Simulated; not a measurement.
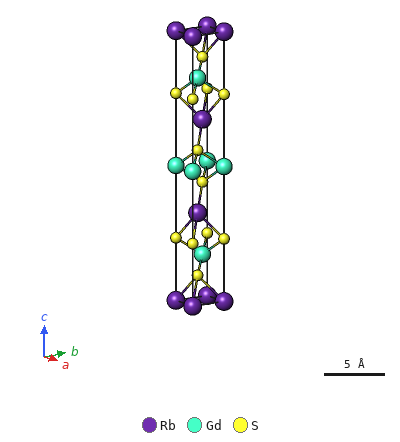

*The structure (ball-and-stick view of the cell 3 times as large as that of the calculation, set on its symmetry axes, seen slightly off an axis). An atom can appear more than once, as a periodic image.*

Near neighbours in the periodic cell (some may lie outside the picture): Rb has 6 S at 3.32 Å; Gd has 6 S at 2.81 Å; S has 3 Gd at 2.81 Å and 3 Rb at 3.32 Å.

Run report: RbGdS2, single-point calculation (part 1 of 2)

- system: RbGdS2 (R-3m, 4 atoms in the cell)
- method: DFT, PBE, PAW with the program's default frozen-core files, scalar-relativistic, spin-polarised

The structure derives from an entry of the Crystallography Open Database. It belongs to a series of runs on one base structure; here: total moment held at 0 μB, PAW files.

### Input file
```yaml
crystal:
  lattice:
    - [2.055, 1.1864548032, 7.6333333333]
    - [-2.055, 1.1864548032, 7.6333333333]
    - [0.0, -2.3729096064, 7.6333333333]
  atoms:
    - { symbol: Rb, position: [0.0, 0.0, 0.0] }
    - { symbol: Gd, position: [0.5, 0.5, 0.5] }
    - { symbol: S, position: [0.232, 0.232, 0.232] }
    - { symbol: S, position: [0.768, 0.768, 0.768] }
magnetization:
  spin_polarized: true
  initial_magnetization: 0.0
  spin_locking: { lock_magnetization: hard }
kpoints:
  mp_grid: { grid: [8, 8, 8] }
scf:
  occupations: { method: fermi_dirac, width: 0.1 }
hamiltonian:
  xc: pbe
  pseudopotentials: { kind: paw }
output:
  forces: true
  stress: true
  eigenvalues: true
  write_density: true
  write_potential: true
  elf: true
  volumetric_format: npy
```

Run on 2 threads of Arm Neoverse V2, 24 GiB of memory available, shared host.

Run as:
```bash
dft run input.yaml --threads 2 --pin off --max-ram 6144MiB --backend cpu --events-out ev --progress --plain --runs-dir out
```

### Log
```
Warning: output.stress: scf.convergence.dr2_threshold = 1e-7 eV (the SCF's general default) is looser than the 4e-10 eV advised for a printed stress (1e-10 eV for each atom of the cell: 4). What an SCF threshold leaves in a stress goes as its square root, and in the free energy as the threshold itself, and one threshold admits the most on a small cell: of the crystals measured, under no hybrid functional and no lock of the moments, on runs that ended without the residual-converged pass, on stresses that held no estimate of that error, the worst erred by over 100 MPa in a component at 1e-7 eV an atom and by under 5 at 1e-10. Set scf.convergence.dr2_threshold to 4e-10 eV or tighter. The threshold is an SCF's pass mark: one that does not reach it within its budget of iterations ends unconverged, or closes short of it on a stop that the run arms, and scf.convergence.dr2_threshold's page says what that costs each kind of run
basis.fft_grid_basis auto: the FFT boxes are laid along the combinations [[1, -1, 0], [0, 1, 0], [0, -1, 1]] of the cell's own vectors, 4.110, 7.994 and 4.110 Å long. The dense box has 30×54×30 points. Along the cell's own vectors, as sized, it would have 54×54×54, 3.24 times as many. Of the 12 symmetry operations that the crystal satisfies within crystal.symmetry.tolerance (time reversal apart; of a slab, those that keep its plane) the dense box along the cell's own vectors carries 12, and the one as laid loses 8 of those. basis.fft_grid_basis: typed keeps the cell's own vectors: state it where this run's energies or levels are differenced outside the engine with another run's, or held beside a run that keeps those vectors. Those combinations have planes normal to reciprocal vector 3, as the cell's own vectors have. Each planar average written beside output.write_density, output.write_potential has a row for each plane of the box: 30. The volumetric files lie along those combinations, not along the cell's own vectors: a cube or XSF file states them, and fields.json those of NumPy files.
band count auto-derived: 26, from the close of a first SCF at 24 (N_el = 39.0; filled up to band 20; 24 by the electrons, moments and atoms)
Engine: dft, aarch64-unknown-linux-gnu
Pseudopotentials: kind: paw
Pseudopotential: Rb, paw, valence charge 9, recommended cutoff 420 eV (normal), Rb.paw
Pseudopotential: Gd, paw, valence charge 18, recommended cutoff 420 eV (normal), Gd.paw
Pseudopotential: S, paw, valence charge 6, recommended cutoff 420 eV (normal), S.paw
Functional definition: PBE
  parameter kappa = 0.804
  parameter beta = 0.06672455060314922
  exchange = pbe_x(kappa = kappa, mu = beta*pi^2/3)
  correlation = pbe_c(beta = beta)
Crystal: 4 atoms, lattice volume = 111.668 Å³
Basis set: ecut = 420 eV, 2197 PW (Γ), FFT grids on a1−a2, a2, −a2+a3, exchange–correlation on 60×108×60 points (8 copies of the dense FFT grid, shifted against one another)
Bands: 24, of which v1, the nominal top of the filled ones, is band 20 counted from 1 (19 counted from 0)
Symmetry: 12 space group operations
Space group: R-3m (ITA 166), of the structure as read, at distance tolerance 4.8e-5 Å
k-points: 65 of 512
Non-local potential: Rb, projectors of the file, l = 0: 3, l = 1: 2, l = 2: 2
Non-local potential: Gd, projectors of the file, l = 0: 3, l = 1: 2, l = 2: 2, l = 3: 3
Non-local potential: S, projectors of the file, l = 0: 2, l = 1: 2, l = 2: 2
PAW form: soft (Blöchl's): semilocal exchange-correlation on the pseudo side does not see the compensation charge
PAW one-centre angular grid: Rb, 110 points (default); XC on 64 Gauss nodes
PAW one-centre angular grid: Gd, 590 points (default); XC on 64 Gauss nodes
PAW one-centre angular grid: S, 110 points (default); XC on 64 Gauss nodes
Initial density: superposition of atomic densities (chi_scale 0.1, normalization cell, long waves kept (reshape's long-wave potential 0.08 eV rms))
Initial wavefunctions: pseudopotential atomic-orbital guess
Functional: x = pbe(κ = 0.804, μ = 0.2195149727645171), c = pbe(β = 0.06672455060314922)
SCF iter   1: F=—  HF=-14405.909396 eV  |F-HF|=—  |Δ(HF+E_count)|=         —  Δρ=1.37e-1 (↑1.37e-1 ↓1.37e-1)  dr2=1.10e2  dr2_m=0.00e0  M=0.000 μB ∫|m|=0.000 μB  β_m=0.30  ethr=3.10e-3  ⟨swp⟩=5.6  Hψ=6705  notcnv=0
preconditioner: auto → Kerker (q_TF=auto, 2.290 Å⁻¹)  [metal: Δε(μ)=0.004 eV  Ē_g=7.582 eV  σ=0.100 eV  W_gap=0.01  n_scr=28 (ndim 8)  ℏωp=20.8 eV  f_vac=0.000  D(μ)=17.96/eV (n_scr^D=300)]
spin=Collinear: Kerker preconditioning applied to the charge; magnetization (m = ρ↑ − ρ↓) channel mixes plain (no charge-response kernel on spin).
SCF iter   2: F=—  HF=-14446.945262 eV  |F-HF|=—  |Δ(HF+E_count)|=    4.10e1  Δρ=3.36e-1 (↑3.36e-1 ↓3.36e-1)  dr2=5.79e2  dr2_m=0.00e0  M=0.000 μB ∫|m|=0.000 μB  β_m=0.19  ethr=3.10e-3  ⟨swp⟩=9.3  Hψ=5975  notcnv=0  defer=19  recentre
SCF iter   3: F=—  HF=-14404.605031 eV  |F-HF|=—  |Δ(HF+E_count)|=    4.23e1  Δρ=3.18e-2 (↑3.18e-2 ↓3.18e-2)  dr2=4.23e0  dr2_m=0.00e0  M=0.000 μB ∫|m|=0.000 μB  β_m=0.25  ethr=3.10e-3  ⟨swp⟩=5.3  Hψ=4591  notcnv=1  defer=6
SCF iter   4: F=—  HF=-14403.937767 eV  |F-HF|=—  |Δ(HF+E_count)|=   6.67e-1  Δρ=2.29e-2 (↑2.29e-2 ↓2.29e-2)  dr2=1.79e0  dr2_m=0.00e0  M=0.000 μB ∫|m|=0.000 μB  β_m=0.45  ethr=3.10e-3  ⟨swp⟩=2.1  Hψ=2591  notcnv=0
SCF iter   5: F=—  HF=-14404.858208 eV  |F-HF|=—  |Δ(HF+E_count)|=   9.20e-1  Δρ=5.44e-2 (↑5.44e-2 ↓5.44e-2)  dr2=4.11e0  dr2_m=0.00e0  M=0.000 μB ∫|m|=0.000 μB  β_m=0.24  ethr=3.10e-3  ⟨swp⟩=2.2  Hψ=2642  notcnv=0  recentre
SCF iter   6: F=—  HF=-14403.701999 eV  |F-HF|=—  |Δ(HF+E_count)|=    1.16e0  Δρ=1.58e-2 (↑1.58e-2 ↓1.58e-2)  dr2=5.10e-1  dr2_m=0.00e0  M=0.000 μB ∫|m|=0.000 μB  β_m=0.46  ethr=3.10e-3  ⟨swp⟩=1.2  Hψ=2096  notcnv=0
SCF iter   7: F=—  HF=-14403.854994 eV  |F-HF|=—  |Δ(HF+E_count)|=   1.53e-1  Δρ=2.62e-2 (↑2.62e-2 ↓2.62e-2)  dr2=8.96e-1  dr2_m=0.00e0  M=0.000 μB ∫|m|=0.000 μB  β_m=0.43  ethr=1.31e-3  ⟨swp⟩=1.7  Hψ=1605  notcnv=0  recentre
SCF iter   8: F=—  HF=-14403.699584 eV  |F-HF|=—  |Δ(HF+E_count)|=   1.55e-1  Δρ=1.19e-2 (↑1.19e-2 ↓1.19e-2)  dr2=2.42e-1  dr2_m=0.00e0  M=0.000 μB ∫|m|=0.000 μB  β_m=0.44  ethr=1.31e-3  ⟨swp⟩=1.0  Hψ=1664  notcnv=0
SCF iter   9: F=—  HF=-14403.686114 eV  |F-HF|=—  |Δ(HF+E_count)|=   1.35e-2  Δρ=7.34e-3 (↑7.34e-3 ↓7.34e-3)  dr2=8.71e-2  dr2_m=0.00e0  M=0.000 μB ∫|m|=0.000 μB  β_m=0.45  ethr=6.21e-4  ⟨swp⟩=1.0  Hψ=1560  notcnv=0
SCF iter  10: F=—  HF=-14403.681487 eV  |F-HF|=—  |Δ(HF+E_count)|=   4.63e-3  Δρ=1.07e-3 (↑1.07e-3 ↓1.07e-3)  dr2=5.77e-3  dr2_m=0.00e0  M=0.000 μB ∫|m|=0.000 μB  β_m=0.53  ethr=2.23e-4  ⟨swp⟩=1.0  Hψ=1632  notcnv=0
SCF iter  11: F=—  HF=-14403.684756 eV  |F-HF|=—  |Δ(HF+E_count)|=   3.27e-3  Δρ=2.90e-3 (↑2.90e-3 ↓2.90e-3)  dr2=1.14e-2  dr2_m=0.00e0  M=0.000 μB ∫|m|=0.000 μB  β_m=0.53  ethr=1.48e-5  ⟨swp⟩=2.0  Hψ=2873  notcnv=0
SCF iter  12: F=—  HF=-14403.684112 eV  |F-HF|=—  |Δ(HF+E_count)|=   6.45e-4  Δρ=5.83e-4 (↑5.83e-4 ↓5.83e-4)  dr2=5.74e-4  dr2_m=0.00e0  M=0.000 μB ∫|m|=0.000 μB  β_m=0.77  ethr=1.48e-5  ⟨swp⟩=1.0  Hψ=1560  notcnv=0
SCF iter  13: F=—  HF=-14403.684339 eV  |F-HF|=—  |Δ(HF+E_count)|=   2.27e-4  Δρ=3.06e-4 (↑3.06e-4 ↓3.06e-4)  dr2=1.32e-4  dr2_m=0.00e0  M=0.000 μB ∫|m|=0.000 μB  β_m=0.84  ethr=1.47e-6  ⟨swp⟩=2.1  Hψ=1913  notcnv=0
SCF iter  14: F=—  HF=-14403.684363 eV  |F-HF|=—  |Δ(HF+E_count)|=   2.37e-5  Δρ=6.30e-5 (↑6.30e-5 ↓6.30e-5)  dr2=1.20e-5  dr2_m=0.00e0  M=0.000 μB ∫|m|=0.000 μB  β_m=0.92  ethr=3.39e-7  ⟨swp⟩=2.0  Hψ=1858  notcnv=0
SCF iter  15: F=—  HF=-14403.684369 eV  |F-HF|=—  |Δ(HF+E_count)|=   6.06e-6  Δρ=1.37e-4 (↑1.37e-4 ↓1.37e-4)  dr2=6.09e-5  dr2_m=0.00e0  M=0.000 μB ∫|m|=0.000 μB  β_m=0.92  ethr=3.08e-8  ⟨swp⟩=2.1  Hψ=3015  notcnv=0
SCF iter  16: F=—  HF=-14403.684363 eV  |F-HF|=—  |Δ(HF+E_count)|=   6.32e-6  Δρ=5.63e-6 (↑5.63e-6 ↓5.63e-6)  dr2=1.34e-7  dr2_m=0.00e0  M=0.000 μB ∫|m|=0.000 μB  β_m=0.90  ethr=3.08e-8  ⟨swp⟩=2.1  Hψ=2090  notcnv=0
SCF iter  17: F=—  HF=-14403.684363 eV  |F-HF|=—  |Δ(HF+E_count)|=   2.07e-7  Δρ=2.03e-5 (↑2.03e-5 ↓2.03e-5)  dr2=2.03e-6  dr2_m=0.00e0  M=0.000 μB ∫|m|=0.000 μB  β_m=0.90  ethr=2.56e-10  ⟨swp⟩=7.2  Hψ=8109  notcnv=0
SCF iter  18: F=—  HF=-14403.684363 eV  |F-HF|=—  |Δ(HF+E_count)|=   1.49e-7  Δρ=6.50e-6 (↑6.50e-6 ↓6.50e-6)  dr2=2.33e-7  dr2_m=0.00e0  M=0.000 μB ∫|m|=0.000 μB  β_m=0.72  ethr=3.44e-10  ⟨swp⟩=2.8  Hψ=3141  notcnv=0
SCF iter  19: F=-14403.684363 eV  HF=-14403.684363 eV  |F-HF|=2.60e-8  |Δ(HF+E_count)|=   1.56e-8  Δρ=2.53e-6 (↑2.53e-6 ↓2.53e-6)  dr2=2.35e-8  dr2_m=0.00e0  M=0.000 μB ∫|m|=0.000 μB  ethr=2.56e-10  ⟨swp⟩=3.9  Hψ=5154  notcnv=0
SCF 1, on 24 bands, converged in 19 iterations: F = -14403.684363 eV; the run's SCF on all bands comes behind
  greatest PAW one-centre occupation: 0.991 electrons in one spin orbital (limit 2), on the Gd atom at site 1 (counted from 0), in its partial waves of l = 0
Following the negative reading down, search 1: the free energy F (with its fill's electron-count term) along its direction. At the converged state itself: F - F(close) = +4.911e-11 eV
  point 1 (+, 4.0e-4 eV away): F - F(close) = -7.987e-3 eV
  point 2 (+, 1.6e-3 eV away): F - F(close) = -3.151e-2 eV
  point 3 (+, 6.4e-3 eV away): F - F(close) = -1.194e-1 eV
  point 4 (+, 2.6e-2 eV away): F - F(close) = -3.944e-1 eV
  point 5 (+, 1.0e-1 eV away): F - F(close) = -9.395e-1 eV
  point 6 (+, 4.1e-1 eV away): F - F(close) = -1.489e0 eV
  point 7 (+, 1.6e0 eV away): F - F(close) = -1.688e0 eV
  point 8 (+, 6.6e0 eV away): F - F(close) = -1.596e0 eV
  point 9 (+, 2.6e1 eV away): F - F(close) = -1.258e0 eV
Initial density: handed on by an earlier stage of this run
Initial wavefunctions: those handed on with the density
SCF iter   1: F=—  HF=-14408.324973 eV  |F-HF|=—  |Δ(HF+E_count)|=         —  Δρ=1.46e-1 (↑1.39e-1 ↓1.46e-1)  dr2=1.17e2  dr2_m=7.12e-2  M=0.000 μB ∫|m|=0.467 μB  β_m=0.30  ethr=3.10e-3  ⟨swp⟩=11.4  Hψ=20754  notcnv=0  defer=1
preconditioner: auto → Kerker (q_TF=auto, 2.290 Å⁻¹)  [metal: Δε(μ)=0.008 eV  Ē_g=7.847 eV  σ=0.100 eV  W_gap=0.02  n_scr=28 (ndim 8)  ℏωp=20.8 eV  f_vac=0.038  D(μ)=10.27/eV (n_scr^D=134)]
spin=Collinear: Kerker preconditioning applied to the charge; magnetization (m = ρ↑ − ρ↓) channel mixes plain (no charge-response kernel on spin).
SCF iter   2: F=—  HF=-14443.723483 eV  |F-HF|=—  |Δ(HF+E_count)|=    3.54e1  Δρ=3.35e-1 (↑3.31e-1 ↓3.35e-1)  dr2=5.49e2  dr2_m=1.64e-1  M=0.000 μB ∫|m|=0.074 μB  β_m=0.19  ethr=3.10e-3  ⟨swp⟩=9.3  Hψ=12175  notcnv=1  defer=68  recentre
SCF iter   3: F=—  HF=-14406.113152 eV  |F-HF|=—  |Δ(HF+E_count)|=    3.76e1  Δρ=2.27e-2 (↑2.27e-2 ↓2.27e-2)  dr2=2.13e0  dr2_m=2.13e-2  M=-0.000 μB ∫|m|=0.723 μB  β_m=0.19  ethr=3.10e-3  ⟨swp⟩=5.1  Hψ=9283  notcnv=1
SCF iter   4: F=—  HF=-14405.785188 eV  |F-HF|=—  |Δ(HF+E_count)|=   3.28e-1  Δρ=1.68e-2 (↑1.63e-2 ↓1.68e-2)  dr2=1.12e0  dr2_m=1.52e-2  M=0.000 μB ∫|m|=0.719 μB  β_m=0.54  ethr=3.10e-3  ⟨swp⟩=2.0  Hψ=4485  notcnv=0
SCF iter   5: F=—  HF=-14405.577243 eV  |F-HF|=—  |Δ(HF+E_count)|=   2.08e-1  Δρ=3.49e-3 (↑2.96e-3 ↓3.49e-3)  dr2=5.97e-2  dr2_m=4.65e-3  M=-0.000 μB ∫|m|=0.720 μB  β_m=0.62  ethr=2.87e-3  ⟨swp⟩=3.0  Hψ=5615  notcnv=0
SCF iter   6: F=—  HF=-14405.594303 eV  |F-HF|=—  |Δ(HF+E_count)|=   1.71e-2  Δρ=2.77e-3 (↑1.33e-3 ↓2.77e-3)  dr2=3.18e-2  dr2_m=1.40e-3  M=0.000 μB ∫|m|=0.739 μB  β_m=0.58  ethr=1.53e-4  ⟨swp⟩=2.4  Hψ=6304  notcnv=0
SCF iter   7: F=—  HF=-14405.600729 eV  |F-HF|=—  |Δ(HF+E_count)|=   6.43e-3  Δρ=1.70e-3 (↑1.64e-3 ↓1.70e-3)  dr2=1.07e-2  dr2_m=1.49e-3  M=0.000 μB ∫|m|=0.734 μB  β_m=0.71  ethr=8.15e-5  ⟨swp⟩=2.2  Hψ=5362  notcnv=0
SCF iter   8: F=—  HF=-14405.607573 eV  |F-HF|=—  |Δ(HF+E_count)|=   6.84e-3  Δρ=2.19e-3 (↑1.78e-3 ↓2.19e-3)  dr2=2.65e-2  dr2_m=5.18e-4  M=0.000 μB ∫|m|=0.730 μB  β_m=0.37  ethr=2.75e-5  ⟨swp⟩=2.4  Hψ=5446  notcnv=0
SCF iter   9: F=—  HF=-14405.620155 eV  |F-HF|=—  |Δ(HF+E_count)|=   1.26e-2  Δρ=2.66e-3 (↑2.24e-3 ↓2.66e-3)  dr2=3.05e-2  dr2_m=4.94e-4  M=-0.000 μB ∫|m|=0.722 μB  β_m=0.36  ethr=2.75e-5  ⟨swp⟩=2.3  Hψ=4242  notcnv=0
SCF iter  10: F=—  HF=-14405.631273 eV  |F-HF|=—  |Δ(HF+E_count)|=   1.11e-2  Δρ=9.06e-4 (↑9.06e-4 ↓8.81e-4)  dr2=2.59e-3  dr2_m=2.97e-4  M=0.000 μB ∫|m|=0.717 μB  β_m=0.72  ethr=2.75e-5  ⟨swp⟩=2.3  Hψ=4796  notcnv=0
SCF iter  11: F=—  HF=-14405.643756 eV  |F-HF|=—  |Δ(HF+E_count)|=   1.25e-2  Δρ=6.66e-4 (↑5.21e-4 ↓6.66e-4)  dr2=1.82e-3  dr2_m=2.22e-4  M=0.000 μB ∫|m|=0.725 μB  β_m=0.86  ethr=6.63e-6  ⟨swp⟩=2.0  Hψ=6198  notcnv=0
SCF iter  12: F=—  HF=-14405.643112 eV  |F-HF|=—  |Δ(HF+E_count)|=   6.44e-4  Δρ=7.79e-4 (↑7.79e-4 ↓6.67e-4)  dr2=1.19e-3  dr2_m=2.18e-4  M=-0.000 μB ∫|m|=0.718 μB  β_m=0.70  ethr=4.67e-6  ⟨swp⟩=2.1  Hψ=4795  notcnv=0
SCF iter  13: F=—  HF=-14405.647028 eV  |F-HF|=—  |Δ(HF+E_count)|=   3.92e-3  Δρ=5.86e-4 (↑5.86e-4 ↓4.51e-4)  dr2=8.46e-4  dr2_m=7.76e-5  M=0.000 μB ∫|m|=0.724 μB  β_m=0.85  ethr=3.06e-6  ⟨swp⟩=2.0  Hψ=4513  notcnv=0
SCF iter  14: F=—  HF=-14405.649005 eV  |F-HF|=—  |Δ(HF+E_count)|=   1.98e-3  Δρ=2.82e-4 (↑1.89e-4 ↓2.82e-4)  dr2=2.54e-4  dr2_m=1.74e-5  M=0.000 μB ∫|m|=0.732 μB  β_m=0.92  ethr=2.17e-6  ⟨swp⟩=2.1  Hψ=5073  notcnv=0
SCF iter  15: F=—  HF=-14405.649543 eV  |F-HF|=—  |Δ(HF+E_count)|=   5.37e-4  Δρ=2.86e-4 (↑1.54e-4 ↓2.86e-4)  dr2=7.67e-5  dr2_m=1.04e-5  M=0.000 μB ∫|m|=0.737 μB  β_m=0.79  ethr=6.52e-7  ⟨swp⟩=2.0  Hψ=5613  notcnv=0
SCF iter  16: F=—  HF=-14405.649520 eV  |F-HF|=—  |Δ(HF+E_count)|=   2.29e-5  Δρ=1.24e-4 (↑1.24e-4 ↓7.04e-5)  dr2=1.76e-5  dr2_m=5.16e-6  M=0.000 μB ∫|m|=0.738 μB  β_m=0.84  ethr=1.97e-7  ⟨swp⟩=2.0  Hψ=5579  notcnv=0
SCF iter  17: F=—  HF=-14405.649530 eV  |F-HF|=—  |Δ(HF+E_count)|=   1.07e-5  Δρ=9.70e-5 (↑9.70e-5 ↓7.97e-5)  dr2=4.62e-5  dr2_m=1.70e-7  M=0.000 μB ∫|m|=0.739 μB  β_m=0.83  ethr=4.51e-8  ⟨swp⟩=2.3  Hψ=4833  notcnv=0
SCF iter  18: F=—  HF=-14405.649531 eV  |F-HF|=—  |Δ(HF+E_count)|=   3.35e-7  Δρ=1.22e-5 (↑1.22e-5 ↓7.59e-6)  dr2=4.83e-7  dr2_m=3.09e-8  M=0.000 μB ∫|m|=0.739 μB  β_m=0.91  ethr=4.51e-8  ⟨swp⟩=2.4  Hψ=4547  notcnv=0
SCF iter  19: F=-14405.649532 eV  HF=-14405.649532 eV  |F-HF|=6.05e-8  |Δ(HF+E_count)|=   1.41e-6  Δρ=4.57e-6 (↑3.18e-6 ↓4.57e-6)  dr2=3.11e-8  dr2_m=9.39e-9  M=0.000 μB ∫|m|=0.739 μB  ethr=2.56e-10  ⟨swp⟩=5.4  Hψ=17770  notcnv=0
SCF 2, on 24 bands, converged in 19 iterations: F = -14405.649532 eV; the run's SCF on all bands comes behind
  greatest PAW one-centre occupation: 0.990 electrons in one spin orbital (limit 2), on the Gd atom at site 1 (counted from 0), in its partial waves of l = 0
The SCF behind sets out from the state of the SCF that stage 1 started: 2.0 eV lower in free energy than the state whose close was followed first; 19 iterations were spent on what was left
The result of the SCF on 24 bands, without a stress, told ahead of the SCF on all bands, whose result is the run's:
SCF converged after 19 iterations
Stability checked in part: among states of this total moment the steps that led to this state did not find it unstable. No probe was made; neither looks for a lower state of another moment (fixed_total_moment; see scf.lower_state_search)
Magnetization: 0.0000 μB (19.5000 up, 19.5000 down)
Absolute magnetization: 2.6074 μB (∫|ρ↑−ρ↓|, with the PAW one-centre terms)
Spin contamination: 2.9718 ħ² per cell (⟨S²⟩ above its minimum at these occupations)
Per-site moments (μB) at R_I (Å): [(0.0007495835160717929, 1.3690759384633737), (-0.04452938423799704, 1.1571426406926002), (0.013340983796313847, 1.1571426406926002), (0.01334098379631388, 1.1571426406926002)]
Free energy (F): -14405.649532 eV
Harris-Foulkes:  -14405.649532 eV  (|F-HF|=6.05e-8)
Internal energy: -14405.530733 eV  (E = F + TS)
E sigma→0 (E₀):  -14405.590132 eV
Entropy (-TS):   -0.118800 eV (-29.700 meV/atom)
Fermi energy:    6.755360 (↑ 6.801965, ↓ 6.708756) eV
```

Cost: the run behind this (4 atoms in its input) took 6.7 min on 2 threads of Arm Neoverse V2. The machine was shared with other jobs. The program was a development build.
